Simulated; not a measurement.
# Charge state +1 of H_i (bond centre, by O) in Na2WO4 (Fd-3m)

One charge state (+1) of a hydrogen interstitial in Na2WO4 (Fd-3m), run in a cell of 56 host atoms with 1 H put in.

Method: plane-wave PAW DFT, PBEsol; relaxation and single points of a defect supercell at fixed charge in a uniform background.

### Step 1. Starting point

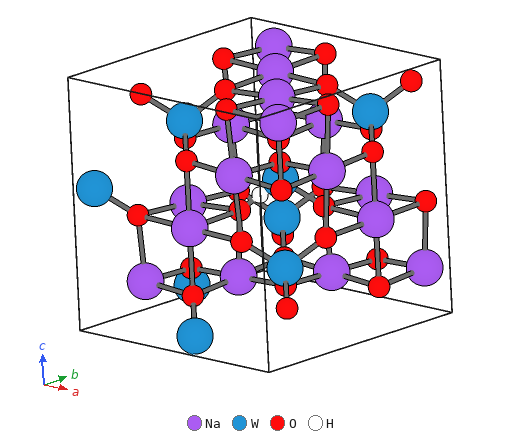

Start, viewed from a free direction; sodium purple, tungsten blue, oxygen red, hydrogen white.

The cell holds 57 atoms: 16 Na, 8 W, 32 O and 1 H. Cell: a = 9.109 Å, b = 9.109 Å, c = 9.109 Å, α = 90.0°, β = 90.0°, γ = 90.0°. It derives from Na2WO4 (space group Fd-3m). Nearest the centre at fractional (0.443, 0.443, 0.443): H57 at 0.00 Å, O53 at 0.89 Å, W24 at 0.90 Å, O52 at 2.25 Å, O47 at 2.25 Å, O42 at 2.25 Å, Na9 at 3.03 Å, Na1 at 3.03 Å. The cell carries charge +1.

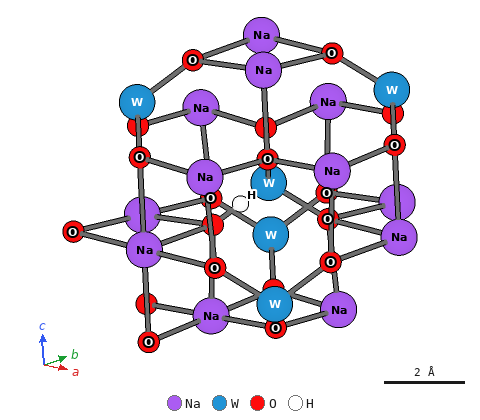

The atoms within 5 Å of the centre.

Known beforehand: the electronic dielectric constant, 2.87, and the static one, 6.09, from a response run on this crystal (DFPT, PBEsol) at that run's own cell.

The cell's shortest repeat is 9.1 Å.

### Step 2. Geometry, PBEsol

Each atom starts 0.05 Å or so off its site in a random direction: a symmetric start keeps its symmetry, and would miss off-centre moves and Jahn–Teller distortions. Forces are taken at one point at (¼, ¼, ¼). The cell holds 1 electron fewer than the neutral one, with a uniform background that keeps it neutral on the whole.

qp1.relax/input.yaml reads:

```yaml
crystal:
  lattice:
    - [9.1091061, 0.0, 0.0]
    - [0.0, 9.1091061, 0.0]
    - [0.0, 0.0, 9.1091061]
  atoms:
    - { symbol: Na, position: [0.125, 0.375, 0.375] }
    - { symbol: Na, position: [0.125, 0.875, 0.875] }
    - { symbol: Na, position: [0.625, 0.375, 0.875] }
    - { symbol: Na, position: [0.625, 0.875, 0.375] }
    - { symbol: Na, position: [0.375, 0.125, 0.375] }
    - { symbol: Na, position: [0.375, 0.625, 0.875] }
    - { symbol: Na, position: [0.875, 0.125, 0.875] }
    - { symbol: Na, position: [0.875, 0.625, 0.375] }
    - { symbol: Na, position: [0.375, 0.375, 0.125] }
    - { symbol: Na, position: [0.375, 0.875, 0.625] }
    - { symbol: Na, position: [0.875, 0.375, 0.625] }
    - { symbol: Na, position: [0.875, 0.875, 0.125] }
    - { symbol: Na, position: [0.125, 0.125, 0.125] }
    - { symbol: Na, position: [0.125, 0.625, 0.625] }
    - { symbol: Na, position: [0.625, 0.125, 0.625] }
    - { symbol: Na, position: [0.625, 0.625, 0.125] }
    - { symbol: W, position: [0.25, 0.25, 0.75] }
    - { symbol: W, position: [0.25, 0.75, 0.25] }
    - { symbol: W, position: [0.75, 0.25, 0.25] }
    - { symbol: W, position: [0.75, 0.75, 0.75] }
    - { symbol: W, position: [0.0, 0.0, 0.5] }
    - { symbol: W, position: [0.0, 0.5, 0.0] }
    - { symbol: W, position: [0.5, 0.0, 0.0] }
    - { symbol: W, position: [0.5, 0.5, 0.5] }
    - { symbol: O, position: [0.36328797, 0.13671203, 0.63671203] }
    - { symbol: O, position: [0.36328797, 0.63671203, 0.13671203] }
    - { symbol: O, position: [0.86328797, 0.13671203, 0.13671203] }
    - { symbol: O, position: [0.86328797, 0.63671203, 0.63671203] }
    - { symbol: O, position: [0.13671203, 0.36328797, 0.63671203] }
    - { symbol: O, position: [0.13671203, 0.86328797, 0.13671203] }
    - { symbol: O, position: [0.63671203, 0.36328797, 0.13671203] }
    - { symbol: O, position: [0.63671203, 0.86328797, 0.63671203] }
    - { symbol: O, position: [0.13671203, 0.13671203, 0.86328797] }
    - { symbol: O, position: [0.13671203, 0.63671203, 0.36328797] }
    - { symbol: O, position: [0.63671203, 0.13671203, 0.36328797] }
    - { symbol: O, position: [0.63671203, 0.63671203, 0.86328797] }
    - { symbol: O, position: [0.36328797, 0.36328797, 0.86328797] }
    - { symbol: O, position: [0.36328797, 0.86328797, 0.36328797] }
    - { symbol: O, position: [0.86328797, 0.36328797, 0.36328797] }
    - { symbol: O, position: [0.86328797, 0.86328797, 0.86328797] }
    - { symbol: O, position: [0.38671203, 0.11328797, 0.11328797] }
    - { symbol: O, position: [0.38671203, 0.61328797, 0.61328797] }
    - { symbol: O, position: [0.88671203, 0.11328797, 0.61328797] }
    - { symbol: O, position: [0.88671203, 0.61328797, 0.11328797] }
    - { symbol: O, position: [0.11328797, 0.38671203, 0.11328797] }
    - { symbol: O, position: [0.11328797, 0.88671203, 0.61328797] }
    - { symbol: O, position: [0.61328797, 0.38671203, 0.61328797] }
    - { symbol: O, position: [0.61328797, 0.88671203, 0.11328797] }
    - { symbol: O, position: [0.11328797, 0.11328797, 0.38671203] }
    - { symbol: O, position: [0.11328797, 0.61328797, 0.88671203] }
    - { symbol: O, position: [0.61328797, 0.11328797, 0.88671203] }
    - { symbol: O, position: [0.61328797, 0.61328797, 0.38671203] }
    - { symbol: O, position: [0.38671203, 0.38671203, 0.38671203] }
    - { symbol: O, position: [0.38671203, 0.88671203, 0.88671203] }
    - { symbol: O, position: [0.88671203, 0.38671203, 0.88671203] }
    - { symbol: O, position: [0.88671203, 0.88671203, 0.38671203] }
    - { symbol: H, position: [0.442943, 0.442943, 0.442943] }
  host:
    repeats: [1, 1, 1]
    atoms:
      - { symbol: Na, position: [0.125, 0.375, 0.375] }
      - { symbol: Na, position: [0.125, 0.875, 0.875] }
      # ... 54 more atoms of the perfect host
total_charge: 1
basis:
  ecutwfc: 420
  xc_grid: 2
hamiltonian:
  xc: pbesol
kpoints:
  mp_grid: { grid: [1, 1, 1], shift: [0.25, 0.25, 0.25] }
scf:
  occupations: { method: fixed }
  max_iter: 100
output:
  forces: true
  charged_corrections:
    epsilon: 2.87
    static_epsilon: 6.09
    defect_position: [0.442943, 0.442943, 0.442943]
relax:
  f_tol: 0.02
  max_steps: 80
  random_displacement: { amplitude: 0.05, seed: 2723 }
checkpoint:
  write: "../qp1.relax.run"
  compress: false
  write_wavefunctions: true
  write_every: 100000
```

Run with:

```
$ dft run input.yaml --threads 4 --pin off --max-ram 7536MiB --backend cpu --events-out ev --progress --plain --runs-dir out
```

Numbers of over 12 decimals in the logs are rounded to 6 here.

What it wrote:

```text
[... repeated set-up lines and file paths are left out, and long positions are rounded to six places ...]
Engine: dft, aarch64-unknown-linux-gnu
Pseudopotentials: kind: paw
Pseudopotential: Na, paw, valence charge 9, recommended cutoff 420 eV (normal), Na.paw
Pseudopotential: W, paw, valence charge 14, recommended cutoff 420 eV (normal), W.paw
Pseudopotential: O, paw, valence charge 6, recommended cutoff 420 eV (normal), O.paw
Pseudopotential: H, paw, valence charge 1, recommended cutoff 420 eV (normal), H.paw
Functional definition: PBEsol
  exchange = pbesol_x
  correlation = pbesol_c
Crystal: 57 atoms, lattice volume = 755.835 Å³
Basis set: ecut = 420 eV, 14771 PW (Γ), exchange–correlation on 128×128×128 points (8 copies of the dense FFT grid, shifted against one another)
Bands: 281, of which v1, the nominal top of the filled ones, is band 224 counted from 1 (223 counted from 0)
Symmetry: 1 space group operations
k-points: 1
Non-local potential: Na, projectors of the file, l = 0: 3, l = 1: 2, l = 2: 1
Non-local potential: W, projectors of the file, l = 0: 3, l = 1: 2, l = 2: 2, l = 3: 1
Non-local potential: O, projectors of the file, l = 0: 2, l = 1: 2, l = 2: 1
Non-local potential: H, projectors of the file, l = 0: 2, l = 1: 1
PAW form: soft (Blöchl's): semilocal exchange-correlation on the pseudo side does not see the compensation charge
PAW frozen core: Na, regenerated for the run's functional, and the local potential with it (the file was generated under x = pbe(κ = 0.804, μ = 0.219515), c = pbe(β = 0.066725))
PAW frozen core: W, regenerated for the run's functional, and the local potential with it (the file was generated under x = pbe(κ = 0.804, μ = 0.219515), c = pbe(β = 0.066725))
PAW frozen core: O, regenerated for the run's functional, and the local potential with it (the file was generated under x = pbe(κ = 0.804, μ = 0.219515), c = pbe(β = 0.066725))
PAW one-centre angular grid: Na, 110 points (default); XC on 64 Gauss nodes
PAW one-centre angular grid: W, 590 points (default); XC on 64 Gauss nodes
PAW one-centre angular grid: O, 110 points (default); XC on 64 Gauss nodes
PAW one-centre angular grid: H, 110 points (default); XC on 64 Gauss nodes
Initial density: superposition of atomic densities (neutral atoms scaled as one to the charged cell's electrons: chi_scale 0, normalization atom), corrected by the library's trained network
Initial wavefunctions: pseudopotential atomic-orbital guess
Functional: x = pbesol(κ = 0.804, μ = 0.123457), c = pbesol(β = 0.046)
SCF iter   1: F=—  HF=-123651.920208 eV  |F-HF|=—  |Δ(HF+E_count)|=         —  Δρ=4.12e-2  dr2=1.15e1  ethr=1.77e-3  ⟨swp⟩=5.0  Hψ=893  notcnv=0  defer=54
preconditioner: auto → Resta (q_TF=auto, 2.501 Å⁻¹)  ε∞=3.4  [insulator: Δε(μ)=4.119 eV  Ē_g=16.317 eV  n_scr=202 (ndim 8)  ℏωp=25.3 eV  f_vac=0.067  ε∞_Penn≈3.4]
SCF iter   2: F=—  HF=-123649.327353 eV  |F-HF|=—  |Δ(HF+E_count)|=    2.59e0  Δρ=2.05e-2  dr2=3.00e0  ethr=1.77e-3  ⟨swp⟩=3.0  Hψ=529  notcnv=0  defer=55
SCF iter   3: F=—  HF=-123648.964748 eV  |F-HF|=—  |Δ(HF+E_count)|=   3.63e-1  Δρ=1.21e-2  dr2=1.27e0  ethr=6.69e-4  ⟨swp⟩=3.0  Hψ=532  notcnv=0  defer=55
SCF iter   4: F=—  HF=-123648.811334 eV  |F-HF|=—  |Δ(HF+E_count)|=   1.53e-1  Δρ=4.48e-3  dr2=1.59e-1  ethr=2.83e-4  ⟨swp⟩=3.0  Hψ=528  notcnv=0  defer=55
SCF iter   5: F=—  HF=-123648.815282 eV  |F-HF|=—  |Δ(HF+E_count)|=   3.95e-3  Δρ=2.86e-3  dr2=7.77e-2  ethr=3.54e-5  ⟨swp⟩=3.0  Hψ=409  notcnv=0  defer=55
SCF iter   6: F=—  HF=-123648.809227 eV  |F-HF|=—  |Δ(HF+E_count)|=   6.05e-3  Δρ=8.72e-4  dr2=6.44e-3  ethr=1.74e-5  ⟨swp⟩=3.0  Hψ=479  notcnv=0  defer=55
SCF iter   7: F=—  HF=-123648.817243 eV  |F-HF|=—  |Δ(HF+E_count)|=   8.02e-3  Δρ=4.88e-4  dr2=1.69e-3  ethr=1.44e-6  ⟨swp⟩=3.0  Hψ=432  notcnv=0  defer=55
SCF iter   8: F=—  HF=-123648.817426 eV  |F-HF|=—  |Δ(HF+E_count)|=   1.83e-4  Δρ=1.60e-4  dr2=1.74e-4  ethr=3.77e-7  ⟨swp⟩=2.0  Hψ=431  notcnv=0  defer=55
SCF iter   9: F=—  HF=-123648.817506 eV  |F-HF|=—  |Δ(HF+E_count)|=   8.02e-5  Δρ=1.22e-4  dr2=1.25e-4  ethr=3.88e-8  ⟨swp⟩=2.0  Hψ=453  notcnv=0  defer=55
SCF iter  10: F=-123648.817502 eV  HF=-123648.817500 eV  |F-HF|=1.85e-6  |Δ(HF+E_count)|=   5.97e-6  Δρ=2.75e-5  dr2=4.34e-6  ethr=2.23e-9  ⟨swp⟩=3.0  Hψ=970  notcnv=0
SCF 1 converged in 10 iterations: F = -123648.817502 eV  dr2 = 4.34e-6
  greatest PAW one-centre occupation: 1.000 electrons in one spin orbital (limit 2), on the W atom at site 22 (counted from 0), in its partial waves of l = 0
relax step   1: F+E_penalty+E_count = -123648.81750187 eV  Δ(F+E_penalty+E_count) = +0.000e0 eV  max|allowed force component| = 6.118e1 eV/Å  Δτ_max = 0.0000 Å  (10 SCF iters, dr2 threshold 1.00e-5 eV, accepted)
[... the SCF cycles and remarks between the steps are left out from here to the last step ...]
relax step   2: F+E_penalty+E_count = -123665.18701560 eV  Δ(F+E_penalty+E_count) = -1.637e1 eV  max|allowed force component| = 1.278e1 eV/Å  Δτ_max = 0.1955 Å  (8 SCF iters, dr2 threshold 1.00e-4 eV, accepted)
relax step   3: F+E_penalty+E_count = -123669.00212997 eV  Δ(F+E_penalty+E_count) = -3.815e0 eV  max|allowed force component| = 5.697e0 eV/Å  Δτ_max = 0.1935 Å  (7 SCF iters, dr2 threshold 1.00e-4 eV, accepted)
relax step   4: F+E_penalty+E_count = -123670.54344587 eV  Δ(F+E_penalty+E_count) = -1.541e0 eV  max|allowed force component| = 2.947e0 eV/Å  Δτ_max = 0.1911 Å  (7 SCF iters, dr2 threshold 1.00e-4 eV, accepted)
relax step   5: F+E_penalty+E_count = -123671.19231298 eV  Δ(F+E_penalty+E_count) = -6.489e-1 eV  max|allowed force component| = 2.746e0 eV/Å  Δτ_max = 0.1948 Å  (6 SCF iters, dr2 threshold 1.00e-4 eV, accepted)
relax step   6: F+E_penalty+E_count = -123671.76924262 eV  Δ(F+E_penalty+E_count) = -5.769e-1 eV  max|allowed force component| = 2.822e0 eV/Å  Δτ_max = 0.1952 Å  (6 SCF iters, dr2 threshold 1.00e-4 eV, accepted)
relax step   7: F+E_penalty+E_count = -123672.68591018 eV  Δ(F+E_penalty+E_count) = -9.167e-1 eV  max|allowed force component| = 4.130e0 eV/Å  Δτ_max = 0.1993 Å  (7 SCF iters, dr2 threshold 1.00e-4 eV, accepted)
relax step   8: F+E_penalty+E_count = -123673.90097728 eV  Δ(F+E_penalty+E_count) = -1.215e0 eV  max|allowed force component| = 4.725e0 eV/Å  Δτ_max = 0.1939 Å  (6 SCF iters, dr2 threshold 1.00e-4 eV, accepted)
relax step   9: F+E_penalty+E_count = -123674.71249963 eV  Δ(F+E_penalty+E_count) = -8.115e-1 eV  max|allowed force component| = 2.715e0 eV/Å  Δτ_max = 0.1947 Å  (6 SCF iters, dr2 threshold 1.00e-4 eV, accepted)
relax step  10: F+E_penalty+E_count = -123675.18972964 eV  Δ(F+E_penalty+E_count) = -4.772e-1 eV  max|allowed force component| = 1.953e0 eV/Å  Δτ_max = 0.1946 Å  (6 SCF iters, dr2 threshold 1.00e-4 eV, accepted)
relax step  11: F+E_penalty+E_count = -123675.34976625 eV  Δ(F+E_penalty+E_count) = -1.600e-1 eV  max|allowed force component| = 9.926e-1 eV/Å  Δτ_max = 0.2000 Å  (6 SCF iters, dr2 threshold 1.00e-4 eV, accepted)
relax step  12: F+E_penalty+E_count = -123675.43068811 eV  Δ(F+E_penalty+E_count) = -8.092e-2 eV  max|allowed force component| = 3.505e-1 eV/Å  Δτ_max = 0.1940 Å  (6 SCF iters, dr2 threshold 1.00e-4 eV, accepted)
relax step  13: F+E_penalty+E_count = -123675.44087257 eV  Δ(F+E_penalty+E_count) = -1.018e-2 eV  max|allowed force component| = 2.894e-1 eV/Å  Δτ_max = 0.0987 Å  (7 SCF iters, dr2 threshold 1.53e-5 eV, accepted)
relax step  14: F+E_penalty+E_count = -123675.46291076 eV  Δ(F+E_penalty+E_count) = -2.204e-2 eV  max|allowed force component| = 1.043e-1 eV/Å  Δτ_max = 0.0367 Å  (6 SCF iters, dr2 threshold 1.04e-5 eV, accepted)
relax step  15: F+E_penalty+E_count = -123675.46523224 eV  Δ(F+E_penalty+E_count) = -2.321e-3 eV  max|allowed force component| = 3.326e-2 eV/Å  Δτ_max = 0.0191 Å  (6 SCF iters, dr2 threshold 1.41e-6 eV, accepted)
relax step  16: F+E_penalty+E_count = -123675.46543825 eV  Δ(F+E_penalty+E_count) = -2.060e-4 eV  max|allowed force component| = 3.870e-2 eV/Å  Δτ_max = 0.0186 Å  (8 SCF iters, accepted)
SCF iter   1: F=—  HF=-123675.460642 eV  |F-HF|=—  |Δ(HF+E_count)|=         —  Δρ=2.66e-4  dr2=3.08e-4  ethr=5.34e-7  ⟨swp⟩=5.0  Hψ=628  notcnv=0  defer=55
SCF iter   2: F=—  HF=-123675.460568 eV  |F-HF|=—  |Δ(HF+E_count)|=   7.34e-5  Δρ=1.44e-4  dr2=8.34e-5  ethr=6.87e-8  ⟨swp⟩=2.0  Hψ=382  notcnv=0  defer=53
SCF iter   3: F=—  HF=-123675.465672 eV  |F-HF|=—  |Δ(HF+E_count)|=   5.10e-3  Δρ=7.74e-5  dr2=4.12e-5  ethr=1.86e-8  ⟨swp⟩=2.0  Hψ=444  notcnv=0  defer=53
SCF iter   4: F=—  HF=-123675.465664 eV  |F-HF|=—  |Δ(HF+E_count)|=   7.96e-6  Δρ=1.33e-5  dr2=1.14e-6  ethr=9.19e-9  ⟨swp⟩=2.0  Hψ=404  notcnv=0  defer=53
SCF iter   5: F=—  HF=-123675.465664 eV  |F-HF|=—  |Δ(HF+E_count)|=   4.99e-7  Δρ=8.85e-6  dr2=5.40e-7  ethr=2.53e-10  ⟨swp⟩=3.0  Hψ=428  notcnv=0  defer=53
SCF iter   6: F=-123675.465664 eV  HF=-123675.465664 eV  |F-HF|=1.11e-8  |Δ(HF+E_count)|=  8.15e-10  Δρ=2.62e-6  dr2=5.40e-8  ethr=2.23e-11  ⟨swp⟩=4.0  Hψ=924  notcnv=0
SCF 17 converged in 6 iterations: F = -123675.465664 eV  dr2 = 5.40e-8
relax step  17: F+E_penalty+E_count = -123675.46566437 eV  Δ(F+E_penalty+E_count) = -2.261e-4 eV  max|allowed force component| = 1.390e-2 eV/Å  Δτ_max = 0.0030 Å  (6 SCF iters, accepted)
NSCF: frozen V_eff on 1 k-points
the band table was solved once a step of the walk had ended and its energy, with any forces and stress, was formed, with the checks that follow a solve (1159 applications of the Hamiltonian). They found nothing against the state; [...]
SCF converged after 6 iterations
Free energy (F): -123675.465664 eV
Harris-Foulkes:  -123675.465664 eV  (|F-HF|=1.11e-8)
Internal energy: -123675.465664 eV  (E = F + TS)
E sigma→0 (E₀):  -123675.465664 eV
Fermi energy:    4.422005 eV
--- Per-component energies (eV) ---
  E_band       = -5807.920068
  E_kinetic    = 11097.823541
  E_local      = -40186.483246  (includes V_loc(G=0)·N_el)
  E_nonlocal   = 3420.961320
  E_hartree    = 14150.624198
  E_xc         = -5051.700501
  E_vxc        = -5671.541081  (∫ρ·V_xc dr)
  E_paw        = -76410.834728  (= ΣΔE_a)
  E_vpaw       = -2770.011687  (= ΣTr[D̂ρ^β])
  E_aug_tail   = 0.077685  (compensation charges beyond the density's cutoff)
  E_ewald      = -30699.712584
  E_core_change = 3.778651  (= ΣΔE_core)
  E_smearing   = -0.000000  (= −TS)
  E_closure    = 0.000000  (closes the sum)
  E_deformation_potential = 14.278557  (in the stress; not in F)
  Σ components = -123675.465664   (vs F -123675.465664, Δ=0.00e0)
--- Forces (eV/Å), atoms counted from 1 ---
  atom   1  Na     0.00169967     0.00077418    -0.00003597
  atom   2  Na     0.00012932    -0.00050238    -0.00059112
  [... 2 atoms left out ...]
  atom   5  Na     0.00052370    -0.00036047     0.00005179
  [... 3 atoms left out ...]
  atom   9  Na    -0.00044367    -0.00247731    -0.00099667
  [... 14 atoms left out ...]
  atom  24  W     -0.00834383    -0.00623669    -0.00772812
  [... 4 atoms left out ...]
  atom  29  O     -0.00062804     0.00010032     0.00059962
  [... 12 atoms left out ...]
  atom  42  O     -0.00105604     0.00132752     0.00135705
  [... 4 atoms left out ...]
  atom  47  O      0.00131023    -0.00052769     0.00036935
  [... 4 atoms left out ...]
  atom  52  O     -0.00016359     0.00024683    -0.00034095
  atom  53  O      0.00529682     0.01389560     0.00057267
  [... 3 atoms left out ...]
  atom  57  H     -0.00104793    -0.00678154     0.00447418
  max |Σ_I F_I| component: 1.74e-4 eV/Å
--- Charged-cell corrections in eV (Makov–Payne, q = +1.000 e, ε = 6.090) ---
  F (periodic)     = -123675.465664  (uncorrected; the corrections below are reported, never added to it)
  E_corr1          = +0.368242  (monopole, q²α_M/2εL)
  F Makov-Payne    = -123675.097422  (F + E_corr1; no measured alignment; for a localised charge, not one spread in a band: unchecked)
  no potential alignment in this run, which stands beside a crystal: run the host's input off dft write-host-input, and read the two finished runs by dft place-levels (neither reads a slab, a wire or a sheet, whose cell leaves a vacuum)
--- Band table (eV) ---
  k-point 0: bands = ["-69.1587", "-68.6668", "-68.3941", "-68.3703", [... 273 left out ...] "14.5381", "14.6006", "14.7244", "14.8093"]
--- Relaxed structure (17 steps of the walk, 17 accepted, 0 SCFs on fresh bases) ---
  F+E_penalty+E_count = -123675.46566437 eV   max|allowed force component| = 1.390e-2 eV/Å
  atoms:
    - { symbol: Na, position: [0.112863, 0.372924, 0.373873] }
    - { symbol: Na, position: [0.125490, 0.876057, 0.876186] }
    [... 2 atoms left out ...]
    - { symbol: Na, position: [0.371840, 0.121526, 0.372826] }
    [... 3 atoms left out ...]
    - { symbol: Na, position: [0.374028, 0.350535, 0.096598] }
    [... 14 atoms left out ...]
    - { symbol: W, position: [0.506115, 0.510295, 0.506311] }
    [... 4 atoms left out ...]
    - { symbol: O, position: [0.140543, 0.367183, 0.630854] }
    [... 12 atoms left out ...]
    - { symbol: O, position: [0.394542, 0.619449, 0.620526] }
    [... 4 atoms left out ...]
    - { symbol: O, position: [0.611287, 0.387521, 0.612627] }
    [... 4 atoms left out ...]
    - { symbol: O, position: [0.620920, 0.624807, 0.401861] }
    - { symbol: O, position: [0.385094, 0.416535, 0.366026] }
    [... 3 atoms left out ...]
    - { symbol: H, position: [0.373173, 0.497551, 0.283668] }
```

Elapsed: 2.1 min, on 4 threads of Arm Neoverse V2, shared host; peak memory 1.5 GiB; 7.8 min of CPU time.

(Continued in part 2 of 2.)

[Logs are printed without paths, hosts, clocks, repeated set-up lines and the standing remarks that a program may print on its own settings, such as how far it seeks lower states.]

[Hosts, paths, dates, database ids (printed as entryN), source tags and the programs' standing remarks are cut or masked in the printed files.]

[A defect's name tells the site on which it was built; relaxed atoms can leave that site.]

[For some hosts the program warned that the k-mesh of the response run may be too coarse for force constants and the static dielectric constant; such warnings are not shown here.]
